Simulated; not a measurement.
# Angle-resolved view of the (100) face of bcc Ba (6-atom slab), part 2 of 3

Wanted: the bands by layer, the work function or ionisation potential, and valence spectra of the (100) face of bcc Ba (6-atom slab). Spin–orbit coupling is left out of the bands unless a step names it.

DFT, PBEsol, plane-wave PAW, default files, scalar-relativistic.

So far, work function, upper face (eV): step 2 (relaxing the atoms) 2.40.

## 3. Bands by layer

This is the main run. States are solved along the surface zone's path and weighed by where they lie along the normal, since photoemission sees the top layers.

input.yaml

```yaml
crystal:
  lattice:
    - [5.013, 0.0, 0.0]
    - [0.0, 5.013, 0.0]
    - [0.0, 0.0, 28.5325]
  atoms:
    - { symbol: Ba, position: [1.0, 1.0, 0.709113001] }
    - { symbol: Ba, position: [0.5, 0.5, 0.6229835306] }
    - { symbol: Ba, position: [1.0, 1.0, 0.543923596] }
    - { symbol: Ba, position: [0.5, 0.5, 0.456076404] }
    - { symbol: Ba, position: [1.0, 1.0, 0.3770164694] }
    - { symbol: Ba, position: [0.5, 0.5, 0.290886999] }
kpoints:
  mp_grid: { grid: [8, 8, 1] }
scf:
  occupations: { method: fermi_dirac, width: 0.05 }
  n_extra_bands: 21
hamiltonian:
  xc: pbesol
  pseudopotentials: { kind: paw }
output:
  forces: true
  write_potential: true
  volumetric_format: []
  efg: { contact_densities: true }
  dos:
    projected: true
    de: 0.05
    e_range: [-30, 12]
    method: { smearing: { sigma: 0.15, scheme: gaussian } }
  eigenstates:
    kpoints:
      - [0.5, 0.5, 0.0]
      - [0.475, 0.475, 0.0]
      - [0.45, 0.45, 0.0]
      - [0.425, 0.425, 0.0]
      - [0.4, 0.4, 0.0]
      - [0.375, 0.375, 0.0]
      # [... 40 more points ...]
      - [0.5, 0.42857143, 0.0]
      - [0.5, 0.46428571, 0.0]
    e_range: [-8.0, 4.0]
    unfold:
      supercell_matrix: [[1, 0, 0], [0, 1, 0], [0, 0, 1]]
      layers:
        axis: 3
        edges: [0.150696, 0.416546, 0.416646, 0.583353, 0.583453, 0.849304]
```

Launch:

```bash
dft run input.yaml --threads 4 --pin off --max-ram 10240MiB --backend cpu --events-out ev --progress --plain --runs-dir out
```

Numbers of over 12 decimals in the logs are rounded to 6 here.

What it wrote:

```text
[...]
Ba: output.efg is read without spin–orbit coupling, which moves field gradients at and beside such atoms by some per cent and up to a factor of two; PAW files take it under magnetization.noncollinear and magnetization.spin_orbit
[...]
Crystal: 6 atoms, lattice volume = 717.027 Å³
Basis set: ecut = 420 eV, 14059 PW (Γ), exchange–correlation on 72×72×384 points (8 copies of the dense FFT grid, shifted against one another)
Bands: 51, of which v1, the nominal top of the filled ones, is band 30 counted from 1 (29 counted from 0)
Symmetry: 16 space group operations
[...]
k-points: 15 of 64
[...]
SCF iter   1: F=—  HF=-35174.513081 eV  |F-HF|=—  |Δ(HF+E_count)|=         —  Δρ=1.34e-3  dr2=4.03e-2  ethr=1.77e-3  ⟨swp⟩=15.3  Hψ=6183  notcnv=0  defer=22
[...]
SCF iter   7: F=-35174.512295 eV  HF=-35174.512295 eV  |F-HF|=4.10e-9  |Δ(HF+E_count)|=   7.81e-8  Δρ=1.08e-6  dr2=1.70e-8  ethr=1.67e-10  ⟨swp⟩=23.5  Hψ=6796  notcnv=0
SCF 1 converged in 7 iterations: F = -35174.512295 eV  dr2 = 1.70e-8
[...]
NSCF: frozen V_eff on 48 k-points
[...]
SCF converged after 7 iterations
Free energy (F): -35174.512295 eV
[...]
Internal energy: -35174.458815 eV  (E = F + TS)
E sigma→0 (E₀):  -35174.485555 eV
Entropy (-TS):   -0.053480 eV (-8.913 meV/atom)
Fermi energy:    1.941751 eV
[...]
--- Forces (eV/Å), atoms counted from 1 ---
  atom   1  Ba     0.00000000     0.00000000     0.01002899
  atom   2  Ba     0.00000000     0.00000000     0.00132465
  atom   3  Ba     0.00000000     0.00000000    -0.06807628
  atom   4  Ba     0.00000000     0.00000000     0.06807628
  atom   5  Ba     0.00000000     0.00000000    -0.00132465
  atom   6  Ba     0.00000000     0.00000000    -0.01002899
  max |Σ_I F_I| component: 0.00e0 eV/Å
--- PAW observables at the nuclei: V_zz in 10²¹ V/m², potentials from the cell's mean, atoms counted from 1 ---
  atom   1  Ba V_zz =    +2.094373   η = 0.0000   by run symmetry: allowed
            electrostatic potential = -9613.386521 V   contact ρ = 2062692.729692 e/Å³
  atom   2  Ba V_zz =    +2.053084   η = 0.0000   by run symmetry: allowed
            electrostatic potential = -9614.210506 V   contact ρ = 2062688.967368 e/Å³
  atom   3  Ba V_zz =    -0.683138   η = 0.0000   by run symmetry: allowed
            electrostatic potential = -9614.180522 V   contact ρ = 2062689.877380 e/Å³
  atom   4  Ba V_zz =    -0.683138   η = 0.0000   by run symmetry: allowed
            electrostatic potential = -9614.180522 V   contact ρ = 2062689.877380 e/Å³
  atom   5  Ba V_zz =    +2.053084   η = 0.0000   by run symmetry: allowed
            electrostatic potential = -9614.210506 V   contact ρ = 2062688.967368 e/Å³
  atom   6  Ba V_zz =    +2.094373   η = 0.0000   by run symmetry: allowed
            electrostatic potential = -9613.386521 V   contact ρ = 2062692.729692 e/Å³
--- Band table (eV; the first three rows and the last of 15) ---
  k-point 0: bands = [... 26 lower, 0.5240, 1.2355, 1.4116, 1.5580, 1.6906, 1.7009, 2.2896, 2.6991, ... 17 higher]
  k-point 1: bands = [... 26 lower, 0.6115, 1.2852, 1.5012, 1.6345, 1.6870, 1.8254, 2.3051, 2.6883, ... 17 higher]
  k-point 2: bands = [... 26 lower, 0.8193, 1.3238, 1.6224, 1.6698, 1.8342, 2.1260, 2.4252, 2.6517, ... 17 higher]
  k-point 14: bands = [... 26 lower, 1.7077, 1.7077, 2.3220, 2.3220, 2.3647, 2.3647, 2.4724, 2.4724, ... 17 higher]
```

Elapsed: 19 s, on 4 threads of Intel Xeon 6975P-C (Granite Rapids), shared host; peak memory 1.9 GiB.

Reading the cycles: dr2 is the Hartree energy of the density residual (eV), the measure of convergence; HF is the Harris–Foulkes estimate of the energy, which meets the free energy F at convergence.

This step gave:

```
free energy                                    : -35174.5123 eV
energy at zero smearing                        : -35174.4856 eV
smearing term TS                               : 0.05348 eV
Fermi energy                                   : 1.942 eV
zero of energy                                 : Fermi level
share of occupied states in no projected shell : 0.0599 of the occupied states in the window
DOS at the Fermi level                         : 7.159 states/eV/cell
work function, upper face                      : 2.412 eV
work function, lower face                      : 2.412 eV
```

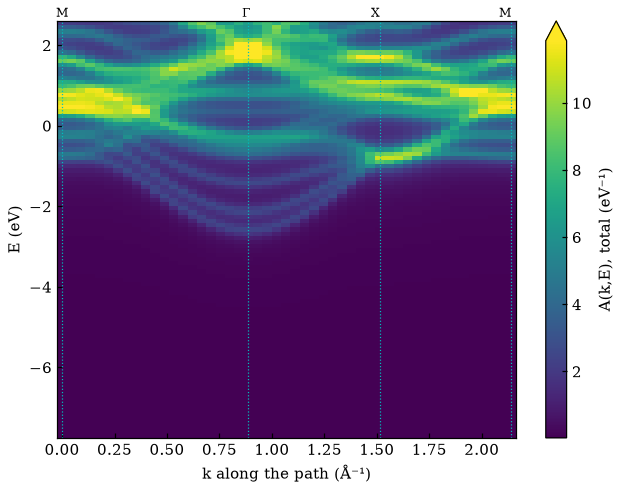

A(k,E), total over k along the path and E. Zero: Fermi level.

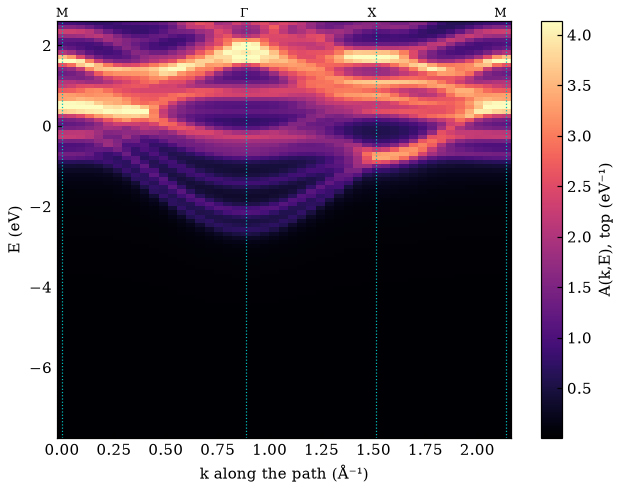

A(k,E), top over k along the path and E. Zero: Fermi level.

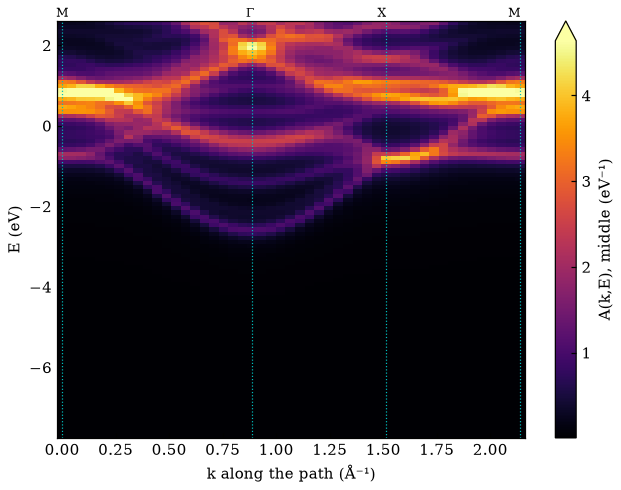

A(k,E), middle over k along the path and E. Zero: Fermi level.

Peaks of A(k,E) at the labelled points: for each region the eleven nearest the zero at most, each over 6 % of that point's highest, and the highest may be left out; weight and spread sum the levels within three half widths or 0.3 eV, so near peaks share levels. Peaks of the spectral function, the first 40 of 60 rows:

```csv
point,weight on,E (eV),A (1/eV),weight near the peak,rms spread of levels (eV)
M,total,-0.72,4.974,2,0
M,total,-0.24,5.513,2,0
M,total,0.44,12.98,10,0.178
M,total,0.78,11.73,12,0.242
M,total,1.64,9.408,4,0.017
M,total,2.32,5.058,2,0
M,top,-0.72,1.419,0.53,0
M,top,-0.24,2.354,0.921,0
M,top,0.46,4.6,3.181,0.162
M,top,1.64,4.292,1.89,0.017
M,top,2.32,2.294,0.93,0
M,middle,-0.72,2.133,0.938,0
M,middle,-0.22,0.802,0.158,0
M,middle,0.42,3.905,3.632,0.195
M,middle,0.8,5.199,4.66,0.25
M,middle,1.62,0.775,0.197,0.016
M,middle,2.32,0.377,0.098,0
Γ,total,-2.58,2.46,1,0
Γ,total,-2.12,2.557,1,0
Γ,total,-1.42,2.612,1,0
Γ,total,-0.28,6.691,5,0.177
Γ,total,0.36,3.435,2,0.205
Γ,total,0.8,5.877,3,0.095
Γ,total,1.7,12.81,11,0.168
Γ,total,1.98,14.34,12,0.206
Γ,total,2.62,6.84,4,0.141
Γ,top,-2.58,0.708,0.268,0
Γ,top,-2.12,1.086,0.449,0
Γ,top,-1.42,0.887,0.336,0
Γ,top,-0.26,2.333,1.663,0.193
Γ,top,0.36,1.192,0.773,0.203
Γ,top,0.8,2.399,1.218,0.091
Γ,top,1.68,4.544,3.765,0.174
Γ,top,1.98,4.604,3.838,0.184
Γ,top,2.62,2.159,1.061,0.1
Γ,middle,-2.58,1.041,0.463,0
Γ,middle,-2.14,0.383,0.101,0
Γ,middle,-1.42,0.829,0.326,0
Γ,middle,-0.4,2.494,1.667,0.138
Γ,middle,0.34,0.999,0.354,0.074
```

The DOS has structure finer than the step of the table below, so its rows give means over 2.5 eV, whole bins alone (the curve runs from -30.0 to 2.33 eV). Peaks (eV: height): total -28.68: 28.1, -14.57: 40.9, -13.78: 48.8, 0.82: 21.5; Ba 5d* 0.82: 20.4, 1.43: 18.7; Ba 6s -0.68: 7.28; Ba 6p -1.18: 0.117, -0.68: 0.156; Ba 5p -14.57: 40.6, -13.78: 48.5.

* holds the states left over by the projection beside any projected weight of its own. DOS against E, zero at the Fermi level; means over each step; values in states/eV/cell:

```csv
E (eV),total,Ba 5d*,Ba 6s,Ba 6p,Ba 5p,Ba 5s
-27.5,2.45,0,0.0360,0,1.8e-4,2.42
-25.0,0,0,0,0,0,0
-22.5,0,0,0,0,0,0
-20.0,0,0,0,0,0,0
-17.5,0,0,0,0,0,0
-15.0,11.0,0,0.0791,0,10.9,0
-12.5,3.41,0,0.0110,0,3.40,0
-10.0,0,0,0,0,0,0
-7.5,0,0,0,0,0,0
-5.0,0,0,0,0,0,0
-2.5,0.842,0.0177,0.801,0.0229,0,0
0.0,11.5,8.57,2.90,0.0601,0,0
```

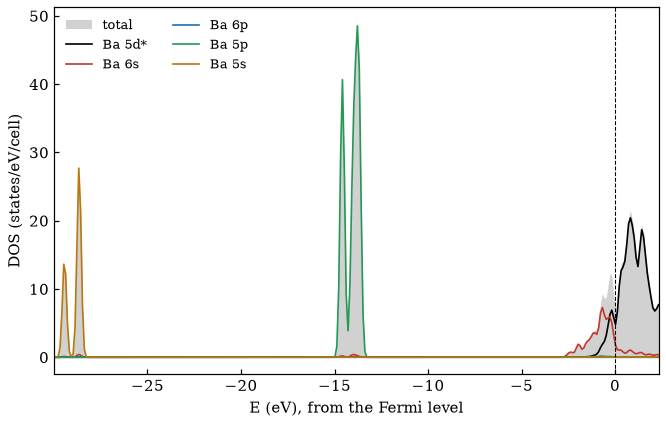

DOS against E.

Simulated valence spectra by photon energy, shown to 13 eV, since a deeper line would dwarf them at some energies; the 100 % can be that line's tail at the edge; this run's widths, added to any smearing of the DOS itself: Gaussian 0.3 eV, Lorentzian 0.05 eV. Table of intensity by binding energy, zero at the Fermi level; values in % of the maximum within 13 eV:

```csv
binding energy (eV),21.2 eV,40.8 eV,400 eV,1486.7 eV,9251.7 eV
-1,0.351,0.389,0.432,0.456,0.550
0,55.6,54.9,52.2,51.8,40.8
1,12.7,15.8,27.6,29.3,60.9
2,0.832,2.15,7.12,7.85,21.5
3,0.0919,0.174,0.307,0.361,0.717
4,0.0443,0.118,0.171,0.220,0.361
5,0.0268,0.113,0.164,0.222,0.352
6,0.0180,0.126,0.181,0.253,0.398
7,0.0129,0.152,0.219,0.312,0.487
8,0.00974,0.197,0.284,0.410,0.635
9,0.00760,0.276,0.395,0.577,0.889
10,0.00610,0.422,0.605,0.889,1.36
11,0.00500,0.740,1.07,1.58,2.40
12,-,1.68,2.45,3.64,5.52
```

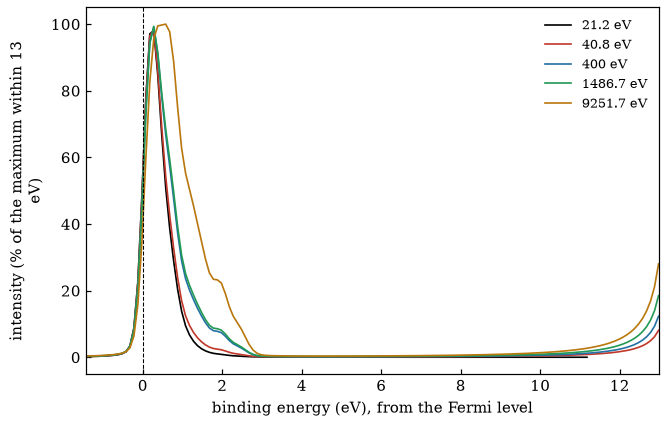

Intensity, plotted against binding energy.

Maxima picked by a test of local sharpness, so broad peaks and shoulders can be missing; peaks within 0.45 eV of a curve's cut are left out. Valence peaks, by row:

```csv
photon energy (eV),binding energy (eV),height (% of the maximum within 13 eV),main shell,its share (%)
21.2,0.25,100,Ba 5d*,98.89
40.8,29.45,19.71,Ba 5s,99.31
40.8,28.65,22.57,Ba 5s,98.57
40.8,14.6,850,Ba 5p,99.98
40.8,13.8,773.1,Ba 5p,99.97
40.8,0.25,100,Ba 5d*,94.31
400,29.45,457.4,Ba 5s,99.92
400,28.65,796.4,Ba 5s,99.85
400,14.55,906.8,Ba 5p,99.93
400,13.8,1237,Ba 5p,99.91
400,0.25,100,Ba 5d*,77.16
1487,29.45,495,Ba 5s,99.91
1487,28.65,936.9,Ba 5s,99.85
1487,14.55,1270,Ba 5p,99.95
1487,13.8,1876,Ba 5p,99.94
1487,0.25,100,Ba 5d*,74.79
9252,29.45,1416,Ba 5s,99.92
9252,28.65,2753,Ba 5s,99.86
9252,14.55,1876,Ba 5p,99.9
9252,13.8,2844,Ba 5p,99.88
9252,0.55,100,Ba 6s,88.12
9252,0.4,99.66,Ba 6s,82.51
```

The planar mean, electrostatic potential oscillates, so the rows of the table below give means over windows of 2.38 Å about each position, cut where the curve ends. Its maxima inside the range that stand out by 2 % of the span (Å: eV): 9.5: -0.649, 11.9: -1.40, 14.3: -0.327, 16.6: -1.40, 19.0: -0.649. Its minima: 8.3: -5.30, 10.8: -4.77, 12.9: -4.92, 15.6: -4.92, 17.7: -4.77, 20.2: -5.30.

From the Fermi level. Table of planar mean, electrostatic potential by z; means over each step:

```csv
z (Å),"planar mean, electrostatic potential (eV)"
1.19,2.41
3.57,2.40
5.95,1.86
8.33,-3.12
10.71,-3.02
13.09,-3.04
15.47,-3.05
17.85,-3.01
20.23,-3.11
22.61,1.88
24.99,2.40
27.37,2.41
```

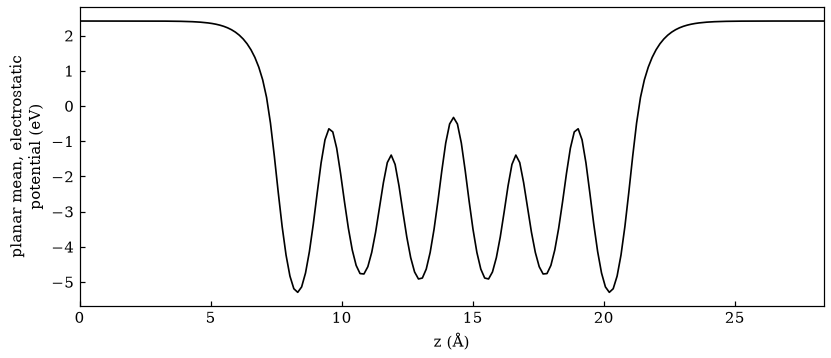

Planar mean, electrostatic potential against z.

Sums over each group's atoms; left-over states aren't shared out by site. Site centres, by row:

```csv
group,element,shell,occupied states,centre of occupied part (eV),centre up to the window's top (eV)
layer 1,Ba,5s,1.985,-29.44,-29.44
layer 1,Ba,6s,1.42,-1.35,-0.9041
layer 1,Ba,5p,5.975,-14.57,-14.57
layer 1,Ba,6p,0.01858,-0.9912,-0.6727
layer 2,Ba,5s,1.971,-28.64,-28.64
layer 2,Ba,6s,1.421,-1.901,-1.525
layer 2,Ba,5p,5.953,-13.83,-13.83
layer 2,Ba,6p,0.03692,-0.9812,-0.735
layer 3,Ba,5s,1.97,-28.67,-28.67
layer 3,Ba,6s,1.422,-1.91,-1.515
layer 3,Ba,5p,5.952,-13.85,-13.85
layer 3,Ba,6p,0.03694,-1.008,-0.7441
middle,Ba,5s,1.97,-28.67,-28.67
middle,Ba,6s,1.422,-1.91,-1.515
middle,Ba,5p,5.952,-13.85,-13.85
middle,Ba,6p,0.03694,-1.008,-0.7441
other layers,Ba,5s,3.955,-29.04,-29.04
other layers,Ba,6s,2.841,-1.625,-1.204
other layers,Ba,5p,11.93,-14.2,-14.2
other layers,Ba,6p,0.0555,-0.9846,-0.7136
```

The broadened DOS, unweighted empty DOS by E, zero at the Fermi level; read off at these points:

```csv
E (eV),"broadened DOS, unweighted empty DOS (states/eV/cell)"
-0.93,9.3e-5
-0.72,0.00349
-0.62,0.0161
-0.42,0.198
-0.33,0.538
-0.12,2.45
-0.03,4.22
0.17,8.79
0.28,11.1
0.47,14.8
0.57,16.4
0.78,18.4
0.88,18.6
1.07,17.5
1.18,17.0
1.38,16.5
1.48,16.1
1.68,13.9
```

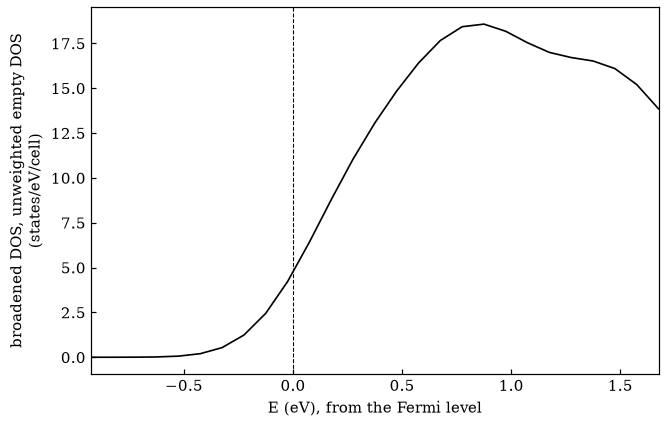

Broadened DOS, unweighted empty DOS against E.

The spectra weight each projected shell by its atomic cross section (Dirac–Hartree–Slater) and angular factor, for linear light with the analyser at 0° from the polarisation. Broadening, on top of any smearing of the DOS itself: a Gaussian of 0.3 eV and a Lorentzian of 0.05 eV plus 0 times the binding energy (full widths), Fermi edge at 300 K. Each atom is damped by exp[−depth/(λ cos θ)], θ = 0° from the normal, λ from the universal curve. Curves are cut 10 eV under the photon energy, above any shell that the free atom's threshold puts out of reach, or at the lower edge of the window: 11.2 eV at 21.2 eV, 30 eV at 40.8 eV, 30 eV at 400 eV, 30 eV at 1486.7 eV and 30 eV at 9251.7 eV. A star in tables and legends marks shells that hold the states left over by the projection (6.0 % of the filled ones), a stand-in for orbitals that the files don't project on. Dipole terms alone, which is rough above 3 keV; no background, satellites or final-state effects.

How the area divides among the shells (%):

```csv
shell,21.2 eV,40.8 eV,400 eV,1486.7 eV,9251.7 eV
Ba 5s,0.0,2.0,31.1,26.3,41.0
Ba 6s,2.4,1.0,2.1,1.7,2.7
Ba 5p,0.0,90.3,63.9,69.9,56.0
Ba 5d*,97.3,6.7,2.9,2.1,0.3
```

Cross sections used, in Mb an electron:

```csv
shell,21.2 eV,40.8 eV,400 eV,1486.7 eV,9251.7 eV
Ba 5s,-,0.039,0.012,0.0014,4.4e-5
Ba 6s,0.019,0.019,0.0011,1.3e-4,3.9e-6
Ba 5p,-,0.44,0.010,0.0014,2.4e-5
Ba 5d*,2.4,0.35,0.0053,4.6e-4,1.8e-6
```

Regions along c: top from 16.6 to 24.2 Å, middle from 11.9 to 16.6 Å.

States with weight above 0.08 nearest the zero at M of the zone, within the window kept, -2.6 to 2.6 eV (levels that the program groups as degenerate share a row):

```csv
E (eV),"weight, total","weight, top","weight, middle"
-0.73,2.00,0.53,0.94
-0.23,2.00,0.92,0.16
0.38,2.00,0.57,0.86
0.42,2.00,0.71,0.58
0.53,2.00,0.94,0.12
0.76,2.00,0.54,0.92
0.82,2.00,0.43,1.15
1.06,2.00,0.48,1.03
1.62,2.00,0.96,0.06
1.66,2.00,0.92,0.14
```

States with weight above 0.08 nearest the zero at Γ of the zone, within the window kept, -2.6 to 2.6 eV (levels that the program groups as degenerate share a row):

```csv
E (eV),"weight, total","weight, top","weight, middle"
-1.42,1.00,0.34,0.33
-0.71,1.00,0.40,0.19
-0.53,1.00,0.26,0.48
-0.38,1.00,0.17,0.66
-0.25,1.00,0.40,0.21
-0.24,1.00,0.44,0.13
0.35,1.00,0.33,0.34
0.76,1.00,0.44,0.01
0.82,1.00,0.44,0.04
0.98,1.00,0.34,0.33
```

States with weight above 0.08 nearest the zero at X of the zone, within the window kept, -2.6 to 2.6 eV (levels that the program groups as degenerate share a row):

```csv
E (eV),"weight, total","weight, top","weight, middle"
-0.85,2.00,0.70,0.59
-0.82,2.00,0.32,1.35
-0.68,2.00,0.98,0.04
0.36,2.00,0.90,0.20
0.71,2.00,0.53,0.94
0.75,2.00,0.69,0.61
1.06,2.00,0.52,0.96
1.07,2.00,0.85,0.30
1.66,2.00,0.65,0.69
1.67,2.00,0.82,0.34
```

The largest force component on a free atom is 0.010 eV/Å, so the atoms are at rest for these settings too. At the Fermi level the DOS is 7.16 states/eV a cell.

(Continued in part 3 of 3.)

[Logs are printed without paths, hosts, clocks, repeated set-up lines and the standing remarks that a program may print on its own settings, such as how far it seeks lower states.]

[Hosts, paths, dates, database ids (printed as entryN), source tags and the programs' standing remarks are cut or masked in the printed files.]

[Maps of the electrostatic potential energy from the program leave out the sawtooth potential of an applied field or a dipole correction, so their vacuum need not be flat; work functions include it.]
